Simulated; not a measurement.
# Electron bands of AcClO

AcClO in the tetragonal space group P4/nmm; a = 4.250 Å and c = 7.080 Å. These bands were computed with LDA (a plane-wave cutoff of 590 eV and 6 × 6 × 4 k-points). Dots are the computed points. Zero is the top of the valence band.

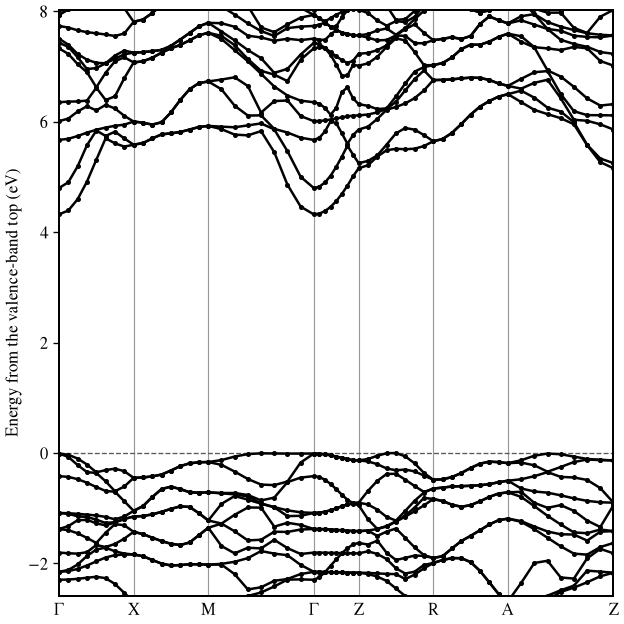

## Read from the plot

1. Where on the path is the highest filled state?
2. Where is the bottom of the conduction band?
3. Is the gap on this path direct, and how large is it?

## Answers

1. Between Z and R (about 50 % of the way from Z). Another maximum, between Γ and M (about 50 % of the way from Γ), lies only 5 meV lower.
2. At Γ.
3. It is indirect, but only by 9 meV: 4.32 eV.

LDA as a rule gives too small a gap, so the measured one is probably larger.

The run (SCF, dense-mesh levels and bands, from a saved state, LDA, AcClO, 6 atoms, k-mesh 6×6×4, cutoff 590 eV, dense mesh 10×10×6) took 15 s on 4 threads of Arm Neoverse V2, shared host. The earlier runs whose files it reads are not counted.
